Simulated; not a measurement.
# Cost against accuracy in the optics of MoSe2

Settings are changed, step by step, from a base run on MoSe2. The cell comes from an older database entry, whose edges can differ from later determinations, mostly by under a per cent.

Main program and level: unnamed code; DFT, PBE, plane-wave PAW, default files, scalar-relativistic, independent-particle optical response without local fields.

The database entry behind the starting cell has ideal inner coordinates that were not refined, so it need not match the best structure at ambient conditions.

## (1) The starting structure

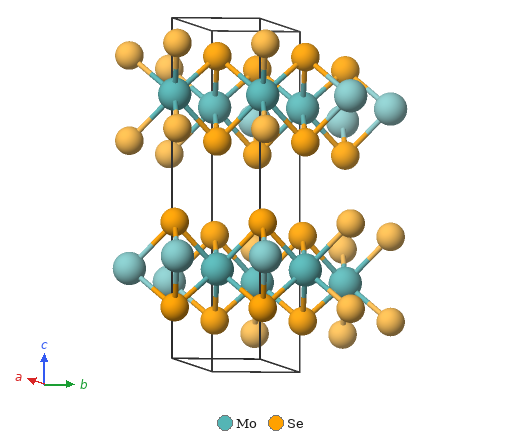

The starting structure, seen from a free direction (molybdenum teal, selenium orange). 2×2×1 cells are drawn. Some periodic images of atoms are drawn too.

## (2) Spectrum

The spectrum is a sum over vertical transitions between filled and empty bands at the fixed density, so many empty bands are needed.

input.yaml

```yaml
crystal:
  lattice:
    - [3.288, 0.0, 0.0]
    - [-1.644, 2.8474915276, 0.0]
    - [0.0, 0.0, 12.9]
  atoms:
    - { symbol: Mo, position: [0.6666666667, 0.3333333333, 0.75] }
    - { symbol: Mo, position: [0.3333333333, 0.6666666667, 0.25] }
    - { symbol: Se, position: [0.6666666667, 0.3333333333, 0.375] }
    - { symbol: Se, position: [0.3333333333, 0.6666666667, 0.875] }
    - { symbol: Se, position: [0.6666666667, 0.3333333333, 0.125] }
    - { symbol: Se, position: [0.3333333333, 0.6666666667, 0.625] }
kpoints:
  mp_grid: { grid: [8, 8, 2] }
scf:
  occupations: { method: fixed }
hamiltonian:
  xc: pbe
  pseudopotentials: { kind: paw }
output:
  optics:
    e_range: [0, 20]
    de: 0.05
    sigma: 0.1
    nscf_kmesh: { grid: [9, 9, 2] }
    bands: { spectra_wanted_up_to: 20 }
```

Run with:

```console
> dft run input.yaml --threads 4 --pin off --max-ram 8192MiB --backend cpu --events-out ev --progress --plain --runs-dir out
```

Numbers of over 12 decimals in the logs are rounded to 6 here.

The log of the run:

```text
[...]
Crystal: 6 atoms, lattice volume = 120.777 Å³
Basis set: ecut = 420 eV, 2395 PW (Γ)
Bands: 56, of which v1, the nominal top of the filled ones, is band 46 counted from 1 (45 counted from 0)
[...]
Space group: P63/mmc (ITA 194), of the structure as read, at distance tolerance 4.9e-5 Å
k-points: 20 of 128
[...]
preconditioner: auto → Resta (q_TF=auto, 2.607 Å⁻¹)  ε∞=6.3  [insulator: Δε(μ)=0.945 eV  Ē_g=8.804 eV  n_scr=40 (ndim 8)  ℏωp=20.3 eV  f_vac=0.059  ε∞_Penn≈6.3]
[...]
SCF 1 converged in 10 iterations: F = -31792.218890 eV  dr2 = 7.88e-12
[...]
SCF converged after 10 iterations
Free energy (F): -31792.218890 eV
[...]
Fermi energy:    12.587282 eV
[...]
(head of the table of spectra)
# eps_inf(xx yy zz) = 17.277739 17.277739 10.525467
# eps_inf_bands = all
# eps_inf_summed_bands(xx yy zz) = 17.234296 17.234296 10.484015
# eps_inf_completed(xx yy zz) = 17.277739 17.277739 10.525467
# k_sum = mesh_cells
# eps2_relative_error = 0.0006
# eps_inf_relative_error = 0.0037
# f_sum_n_eff(xx yy zz) = 47.692237 47.692237 47.815575 of n_electrons = 92.000000
# f_sum_n_eff_momentum_only(xx yy zz) = 41.921315 41.921315 41.898516
# n_bands = 112
# n_bands_set_by = photon_energy
# valid_up_to_ev = 30.324881
# evaluated_top_ev = 93.800000
# all_electron_strengths = true
# band_completion = completed
# lanczos_steps = 7
# wanted_up_to_ev = 20.000000
# change_inside_cells = 0.0019 (estimated)
```

Wall time 96 s (4 threads of Arm Neoverse V2, shared host); peak memory 1.7 GiB; 6.3 min of CPU time.

This step gave:

| Item | Value |
| --- | --- |
| electronic dielectric constant ε∞, mean over x, y and z (by symmetry where fewer were run) | 15.03 |
| absorption onset, first axis (α over 10⁴ cm⁻¹, or the direct gap if that lies higher) | 1.377 eV |
| main peak of Im epsilon, first axis | 2.772 eV |
| photocurrent from vertical transitions in a film 500 nm thick on a perfect mirror (two passes), AM1.5G, no front reflection, all carriers collected | 33.69 mA/cm² |
| least direct gap on the mesh | 1.377 eV |
| bands summed | 112 |
| spectra valid up to | 30.32 eV |
| program's estimate of the k-sum error in Im epsilon | 0.06 % |
| electrons in the f-sum | 47.69 |

The Im ε has structure finer than the step of the table below, so its rows give means over 2 eV, whole bins alone (the curve runs from 0 to 20 eV). Peaks (eV: height): E ∥ x or y 2.8: 29.5, 4.2: 20.2, 9.9: 6.32; E ∥ z 2.4: 8.32, 4.8: 24.9, 5.5: 19.8, 8.8: 10.1.

Table of Im ε by photon energy; means over each step:

```tsv
photon energy (eV)	E ∥ x or y	E ∥ z
2	13.7	2.76
4	15.8	10.1
6	7.78	10.7
8	2.82	7.43
10	5.01	5.93
12	3.11	2.77
14	1.98	2.10
16	1.19	0.999
18	0.625	0.440
```

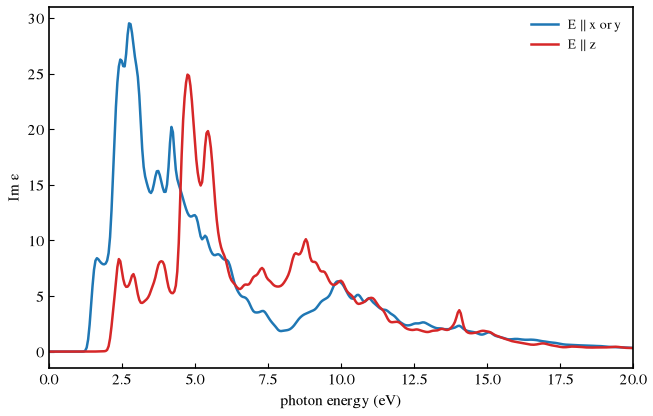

Im ε, plotted against photon energy.

## (3) Functional LDA

The cell stays as it is, so only the potential changes with the functional.

This step: DFT, LDA, plane-wave PAW, default files, scalar-relativistic, independent-particle optical response without local fields.

Edit input.yaml of step 2 so:

```diff
@@ -17,3 +17,3 @@
 hamiltonian:
-  xc: pbe
+  xc: lda
   pseudopotentials: { kind: paw }
```

The log of the run:

```text
[...]
Crystal: 6 atoms, lattice volume = 120.777 Å³
Basis set: ecut = 420 eV, 2395 PW (Γ)
Bands: 56, of which v1, the nominal top of the filled ones, is band 46 counted from 1 (45 counted from 0)
[...]
k-points: 20 of 128
[...]
SCF 1 converged in 10 iterations: F = -31223.056721 eV  dr2 = 6.87e-12
[...]
SCF converged after 10 iterations
Free energy (F): -31223.056721 eV
[...]
Fermi energy:    12.287745 eV
[...]
(head of the table of spectra)
# eps_inf(xx yy zz) = 17.568362 17.568362 10.834796
# eps_inf_bands = all
# eps_inf_summed_bands(xx yy zz) = 17.524830 17.524830 10.793220
# eps_inf_completed(xx yy zz) = 17.568362 17.568362 10.834796
# k_sum = mesh_cells
# eps2_relative_error = 0.0005
# eps_inf_relative_error = 0.0037
# f_sum_n_eff(xx yy zz) = 47.682329 47.682329 47.795024 of n_electrons = 92.000000
# f_sum_n_eff_momentum_only(xx yy zz) = 41.976679 41.976679 41.953100
# n_bands = 112
# n_bands_set_by = photon_energy
# valid_up_to_ev = 30.219678
# evaluated_top_ev = 93.550000
# all_electron_strengths = true
# band_completion = completed
# lanczos_steps = 7
# wanted_up_to_ev = 20.000000
# change_inside_cells = 0.0020 (estimated)
```

Run time: 96 s. Hardware: 4 threads; peak memory 1.7 GiB; 6.3 min of CPU time.

Read-outs, printed or worked out from the files:

* electronic dielectric constant ε∞, mean over x, y and z (by symmetry where fewer were run): 15.32
* absorption onset, first axis (α over 10⁴ cm⁻¹, or the direct gap if that lies higher): 1.373 eV
* main peak of Im epsilon, first axis: 2.744 eV
* photocurrent from vertical transitions in a film 500 nm thick on a perfect mirror (two passes), AM1.5G, no front reflection, all carriers collected: 33.81 mA/cm²
* least direct gap on the mesh: 1.373 eV
* spectra valid up to: 30.22 eV
* program's estimate of the k-sum error in Im epsilon: 0.05 %
* electrons in the f-sum: 47.68

The Im ε, E ∥ x or y has structure finer than the step of the table below, so its rows give means over 1 eV, whole bins alone (the curve runs from 0 to 20 eV). Peaks (eV: height): base run 2.8: 29.5, 4.2: 20.2, 9.9: 6.32; functional LDA 2.8: 29.7, 4.2: 20.5, 9.8: 6.17.

The runs together, line E ∥ x or y. Table of Im ε, E ∥ x or y by photon energy; means over each step:

```tsv
photon energy (eV)	base run	functional LDA
1	0.553	0.557
2	13.1	13.8
3	22.9	23.0
4	16.1	16.4
5	11.8	11.8
6	7.89	7.85
7	4.08	4.01
8	2.23	2.35
9	3.76	3.92
10	5.50	5.37
11	4.46	4.36
12	2.89	2.75
13	2.37	2.31
14	2.05	2.01
15	1.57	1.55
16	1.12	1.12
17	0.903	0.899
18	0.594	0.593
19	0.464	0.461
```

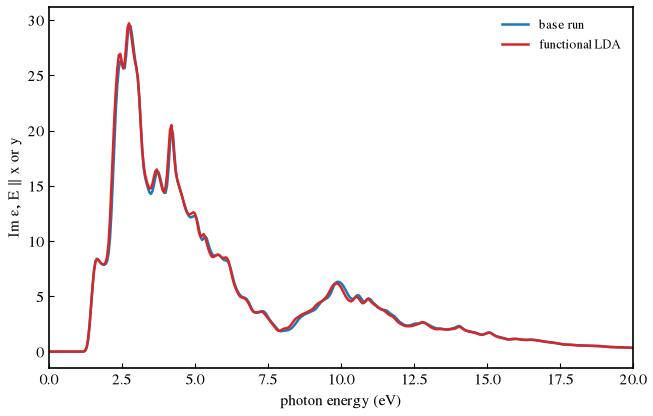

Im ε, E ∥ x or y against photon energy.

ε∞ goes from 15.0 to 15.3, the least direct gap goes from 1.38 to 1.37 eV, the onset goes from 1.38 to 1.37 eV and the main peak goes from 2.77 to 2.74 eV, at about the same cost.

## (4) Functional PBEsol

Another local or semilocal functional on the same cell shows how much of the result is the choice of functional.

This step: DFT, PBEsol, plane-wave PAW, default files, scalar-relativistic, independent-particle optical response without local fields.

Edit input.yaml of step 3 so:

```diff
@@ -17,3 +17,3 @@
 hamiltonian:
-  xc: lda
+  xc: pbesol
   pseudopotentials: { kind: paw }
```

The log of the run:

```text
[...]
Crystal: 6 atoms, lattice volume = 120.777 Å³
Basis set: ecut = 420 eV, 2395 PW (Γ)
Bands: 56, of which v1, the nominal top of the filled ones, is band 46 counted from 1 (45 counted from 0)
[...]
k-points: 20 of 128
[...]
SCF 1 converged in 10 iterations: F = -31496.002222 eV  dr2 = 4.20e-12
[...]
SCF converged after 10 iterations
Free energy (F): -31496.002222 eV
[...]
Fermi energy:    12.460063 eV
[...]
(head of the table of spectra)
# eps_inf(xx yy zz) = 17.428238 17.428238 10.714645
# eps_inf_bands = all
# eps_inf_summed_bands(xx yy zz) = 17.384823 17.384823 10.673191
# eps_inf_completed(xx yy zz) = 17.428238 17.428238 10.714645
# k_sum = mesh_cells
# eps2_relative_error = 0.0005
# eps_inf_relative_error = 0.0037
# f_sum_n_eff(xx yy zz) = 47.700014 47.700014 47.820121 of n_electrons = 92.000000
# f_sum_n_eff_momentum_only(xx yy zz) = 41.967558 41.967558 41.942910
# n_bands = 112
# n_bands_set_by = photon_energy
# valid_up_to_ev = 30.247128
# evaluated_top_ev = 93.600000
# all_electron_strengths = true
# band_completion = completed
# lanczos_steps = 7
# wanted_up_to_ev = 20.000000
# change_inside_cells = 0.0020 (estimated)
```

Elapsed: 97 s, on 4 threads; peak memory 1.7 GiB; 6.4 min of CPU time.

This step gave:

- electronic dielectric constant ε∞, mean over x, y and z (by symmetry where fewer were run): 15.19
- absorption onset, first axis (α over 10⁴ cm⁻¹, or the direct gap if that lies higher): 1.375 eV
- main peak of Im epsilon, first axis: 2.765 eV
- photocurrent from vertical transitions in a film 500 nm thick on a perfect mirror (two passes), AM1.5G, no front reflection, all carriers collected: 33.74 mA/cm²
- least direct gap on the mesh: 1.375 eV
- spectra valid up to: 30.25 eV
- electrons in the f-sum: 47.70

The Im ε, E ∥ x or y has structure finer than the step of the table below, so its rows give means over 1 eV, whole bins alone (the curve runs from 0 to 20 eV). Peaks (eV: height): base run 2.8: 29.5, 4.2: 20.2, 9.9: 6.32; functional PBEsol 2.8: 29.6, 4.2: 20.6, 9.8: 6.38.

The runs together, line E ∥ x or y. Table of Im ε, E ∥ x or y by photon energy; means over each step:

```tsv
photon energy (eV)	base run	functional PBEsol
1	0.553	0.545
2	13.1	13.3
3	22.9	23.0
4	16.1	16.3
5	11.8	11.8
6	7.89	7.99
7	4.08	4.06
8	2.23	2.39
9	3.76	3.95
10	5.50	5.52
11	4.46	4.36
12	2.89	2.76
13	2.37	2.32
14	2.05	2.01
15	1.57	1.54
16	1.12	1.11
17	0.903	0.888
18	0.594	0.589
19	0.464	0.456
```

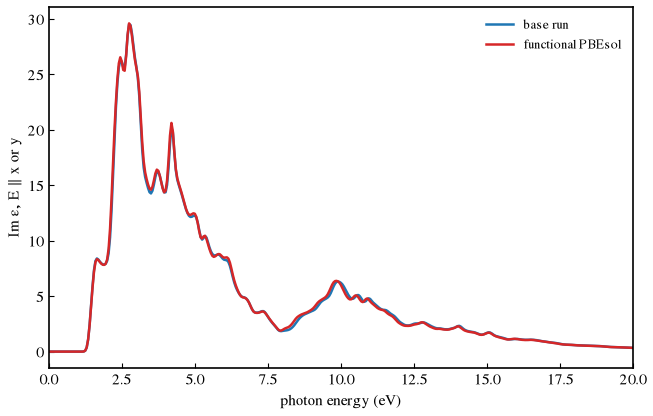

Im ε, E ∥ x or y, plotted against photon energy.

ε∞ goes from 15.0 to 15.2, the least direct gap stays at 1.38 eV, the onset stays at 1.38 eV and the main peak stays at 2.77 eV, at about the same cost.

## (5) Spin-orbit coupling

Does spin-orbit coupling matter here? It needs spinor wave functions, so it costs several times more.

This step: DFT, PBE, plane-wave PAW, default files, with spin-orbit coupling, independent-particle optical response without local fields.

Edit input.yaml of step 4 so:

```diff
@@ -17,4 +17,7 @@
 hamiltonian:
-  xc: pbesol
-  pseudopotentials: { kind: paw }
+  xc: pbe
+  pseudopotentials: { kind: paw_fr }
+magnetization:
+  noncollinear: true
+  spin_orbit: true
 output:
```

The log of the run:

```text
[...]
Crystal: 6 atoms, lattice volume = 120.777 Å³
Basis set: ecut = 420 eV, 2395 PW (Γ)
Bands: 112, of which v1, the nominal top of the filled ones, is band 92 counted from 1 (91 counted from 0)
[...]
k-points: 20 of 128
[...]
SCF 1 converged in 13 iterations: F = -31795.214265 eV  dr2 = 1.80e-12
[...]
SCF converged after 13 iterations
Magnetization: |M| = 0.0000 μB,  M = (+0.0000, +0.0000, +0.0000) μB
[...]
Free energy (F): -31795.214265 eV
[...]
Fermi energy:    12.600035 eV
[...]
(head of the table of spectra)
# eps_inf(xx yy zz) = 17.338727 17.338727 10.533436
# eps_inf_bands = all
# eps_inf_summed_bands(xx yy zz) = 17.294348 17.294348 10.491281
# eps_inf_completed(xx yy zz) = 17.338727 17.338727 10.533436
# k_sum = mesh_cells
# eps2_relative_error = 0.0005
# eps_inf_relative_error = 0.0037
# f_sum_n_eff(xx yy zz) = 47.557507 47.557507 47.696038 of n_electrons = 92.000000
# f_sum_n_eff_momentum_only(xx yy zz) = 41.848405 41.848405 41.834872
# n_bands = 222
# n_bands_set_by = photon_energy
# valid_up_to_ev = 30.292109
# evaluated_top_ev = 93.500000
# all_electron_strengths = true
# band_completion = completed
# lanczos_steps = 7
# wanted_up_to_ev = 20.000000
# change_inside_cells = 0.0021 (estimated)
```

Elapsed: 28 min, on 4 threads; peak memory 4.4 GiB; 77 min of CPU time.

Numbers from this step:

```
electronic dielectric constant ε∞, mean over x, y and z (by symmetry where fewer were run)                                                          : 15.07
absorption onset, first axis (α over 10⁴ cm⁻¹, or the direct gap if that lies higher)                                                               : 1.322 eV
main peak of Im epsilon, first axis                                                                                                                 : 2.788 eV
photocurrent from vertical transitions in a film 500 nm thick on a perfect mirror (two passes), AM1.5G, no front reflection, all carriers collected : 35.38 mA/cm²
least direct gap on the mesh                                                                                                                        : 1.322 eV
bands summed                                                                                                                                        : 222
spectra valid up to                                                                                                                                 : 30.29 eV
electrons in the f-sum                                                                                                                              : 47.56
```

The Im ε, E ∥ x or y has structure finer than the step of the table below, so its rows give means over 1 eV, whole bins alone (the curve runs from 0 to 20 eV). Peaks (eV: height): base run 2.8: 29.5, 4.2: 20.2, 9.9: 6.32; spin-orbit coupling 2.8: 28.3, 4.2: 18.7, 9.9: 6.32.

The runs together, line E ∥ x or y. Im ε, E ∥ x or y against photon energy; means over each step:

```tsv
photon energy (eV)	base run	spin-orbit coupling
1	0.553	0.797
2	13.1	13.1
3	22.9	22.8
4	16.1	15.7
5	11.8	11.9
6	7.89	7.95
7	4.08	4.10
8	2.23	2.27
9	3.76	3.74
10	5.50	5.48
11	4.46	4.46
12	2.89	2.90
13	2.37	2.36
14	2.05	2.05
15	1.57	1.57
16	1.12	1.12
17	0.903	0.904
18	0.594	0.597
19	0.464	0.465
```

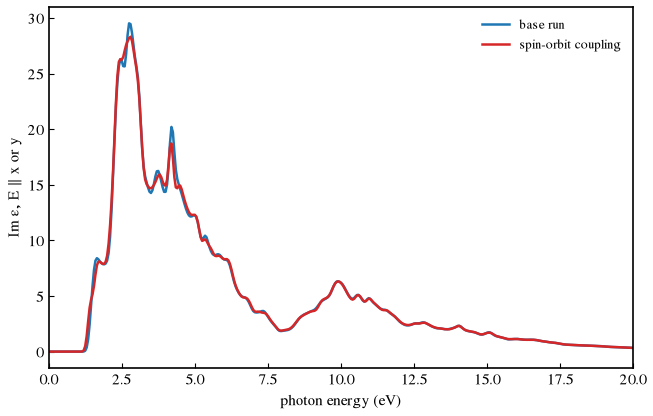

Im ε, E ∥ x or y against photon energy.

ε∞ goes from 15.0 to 15.1, the least direct gap goes from 1.38 to 1.32 eV, the onset goes from 1.38 to 1.32 eV and the main peak goes from 2.77 to 2.79 eV, at 17 times the base run's time.

## (6) Norm-conserving files

The geometry of step 2 again, with the potentials and the cutoff changed.

Another family of potentials for the same physics.

This step: DFT, PBE, plane waves, norm-conserving files, scalar-relativistic, independent-particle optical response without local fields.

Edit input.yaml of step 5 so:

```diff
@@ -18,6 +18,3 @@
   xc: pbe
-  pseudopotentials: { kind: paw_fr }
-magnetization:
-  noncollinear: true
-  spin_orbit: true
+  pseudopotentials: { kind: nc }
 output:
```

The cutoff isn't typed and follows the default for these files.

The log of the run:

```text
[...]
Crystal: 6 atoms, lattice volume = 120.777 Å³
Basis set: ecut = 1170.089609 eV, 10961 PW (Γ)
Bands: 56, of which v1, the nominal top of the filled ones, is band 46 counted from 1 (45 counted from 0)
[...]
k-points: 20 of 128
[...]
SCF 1 converged in 9 iterations: F = -17023.547391 eV  dr2 = 1.15e-8
[...]
SCF converged after 9 iterations
Free energy (F): -17023.547391 eV
[...]
Fermi energy:    13.108908 eV
[...]
(head of the table of spectra)
# eps_inf(xx yy zz) = 17.317108 17.317108 10.562829
# eps_inf_bands = all
# eps_inf_summed_bands(xx yy zz) = 17.252934 17.252934 10.499923
# eps_inf_completed(xx yy zz) = 17.317108 17.317108 10.562829
# k_sum = mesh_cells
# eps2_relative_error = 0.0006
# eps_inf_relative_error = 0.0037
# f_sum_n_eff(xx yy zz) = 52.197701 52.197701 52.151540 of n_electrons = 92.000000
# f_sum_n_eff_momentum_only(xx yy zz) = 48.166476 48.166476 48.328204
# n_bands = 115
# n_bands_set_by = photon_energy
# valid_up_to_ev = 31.667706
# evaluated_top_ev = 95.000000
# band_completion = completed
# lanczos_steps = 12
# wanted_up_to_ev = 20.000000
# change_inside_cells = 0.0018 (estimated)
```

Run time: 2.3 min. Hardware: 4 threads; peak memory 2.2 GiB; 8.6 min of CPU time.

Read-outs, printed or worked out from the files:

* absorption onset, first axis (α over 10⁴ cm⁻¹, or the direct gap if that lies higher): 1.378 eV
* main peak of Im epsilon, first axis: 2.759 eV
* photocurrent from vertical transitions in a film 500 nm thick on a perfect mirror (two passes), AM1.5G, no front reflection, all carriers collected: 33.65 mA/cm²
* least direct gap on the mesh: 1.378 eV
* bands summed: 115
* spectra valid up to: 31.67 eV
* program's estimate of the k-sum error in Im epsilon: 0.06 %
* electrons in the f-sum: 52.20

The Im ε, E ∥ x or y has structure finer than the step of the table below, so its rows give means over 2 eV, whole bins alone (the curve runs from 0 to 20 eV). Peaks (eV: height): base run 2.8: 29.5, 4.2: 20.2, 9.9: 6.32; norm-conserving files 2.8: 29.7, 4.2: 20.2, 9.9: 6.21.

The runs together, line E ∥ x or y. Im ε, E ∥ x or y against photon energy; means over each step:

```tsv
photon energy (eV)	base run	norm-conserving files
2	13.7	13.7
4	15.8	15.9
6	7.78	7.72
8	2.82	2.81
10	5.01	4.93
12	3.11	3.06
14	1.98	1.92
16	1.19	1.16
18	0.625	0.599
```

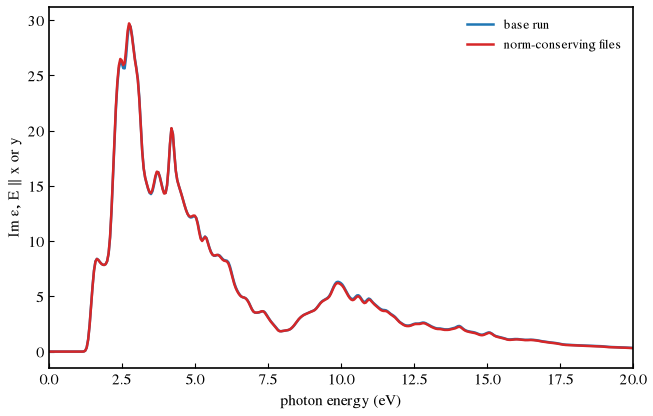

Im ε, E ∥ x or y, plotted against photon energy.

ε∞ goes from 15.0 to 15.1, the least direct gap stays at 1.38 eV, the onset stays at 1.38 eV and the main peak goes from 2.77 to 2.76 eV, at 1.4 times the base run's time.

## (7) Runs side by side

Times are for 4 threads of Arm Neoverse V2, shared host. The series side by side:

```tsv
no.	run	electronic dielectric constant ε∞, mean over x, y and z (by symmetry where fewer were run)	absorption onset, first axis (α over 10⁴ cm⁻¹, or the direct gap if that lies higher) (eV)	main peak of Im epsilon, first axis (eV)	time	memory (GiB)
1	spectrum	15.03	1.377	2.772	96 s	1.7
2	functional LDA	15.32	1.373	2.744	96 s	1.7
3	functional PBEsol	15.19	1.375	2.765	97 s	1.7
4	spin-orbit coupling	15.07	1.322	2.788	28 min	4.4
5	norm-conserving files	15.07	1.378	2.759	2.3 min	2.2
```

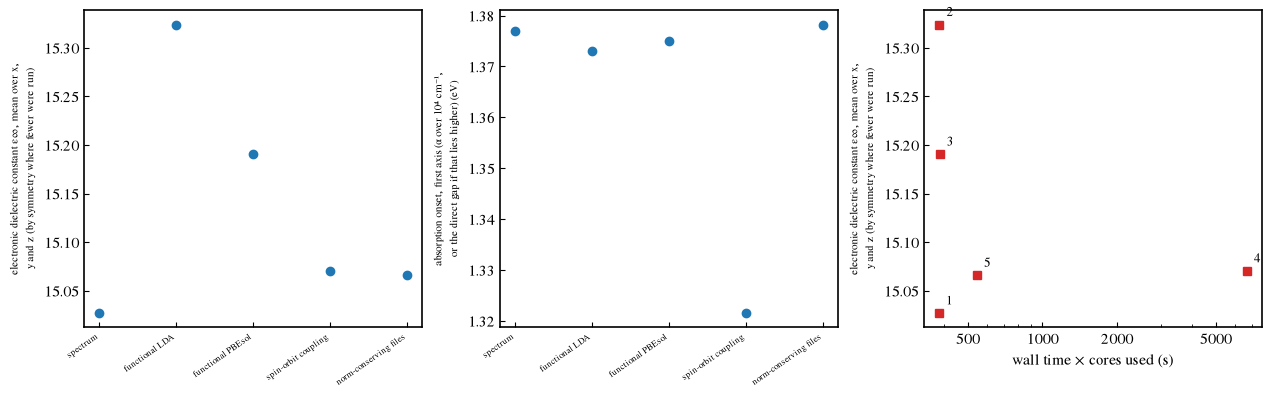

The series as plots; the last panel sets the first result against cost, with the runs numbered as in the table.

## (8) Summary of results

```
electronic dielectric constant ε∞, mean over x, y and z (by symmetry where fewer were run) (independent particles)                                  : 15.0
absorption onset, first axis (α over 10⁴ cm⁻¹, or the direct gap if that lies higher)                                                               : 1.38 eV
main peak of Im epsilon, first axis                                                                                                                 : 2.77 eV
photocurrent from vertical transitions in a film 500 nm thick on a perfect mirror (two passes), AM1.5G, no front reflection, all carriers collected : 33.7 mA/cm²
```

**Reading.** ε∞ moves most in “functional LDA” (+2 %) and “functional PBEsol” (+1 %). It changes by under 1 % in “spin-orbit coupling” and “norm-conserving files”. Lines 0.1 eV wide carry a tail of absorption under the direct gap, past the threshold already at 1.33 eV. Across the runs of step 7 the electronic dielectric constant ε∞, mean over x, y and z (by symmetry where fewer were run) runs from 15.03 (spectrum) to 15.32 (functional LDA), while the wall time spans a factor of 17. Excitons and phonon-assisted transitions are missing, and so are local fields; PBE gaps are as a rule too small, which pulls the onset down and ε∞ up. In the base run ε includes the program's bounded estimate of what the bands above those summed add.

[Logs are printed without paths, hosts, clocks, repeated set-up lines and the standing remarks that a program may print on its own settings, such as how far it seeks lower states.]

[Hosts, paths, dates, database ids (printed as entryN), source tags and the programs' standing remarks are cut or masked in the printed files.]
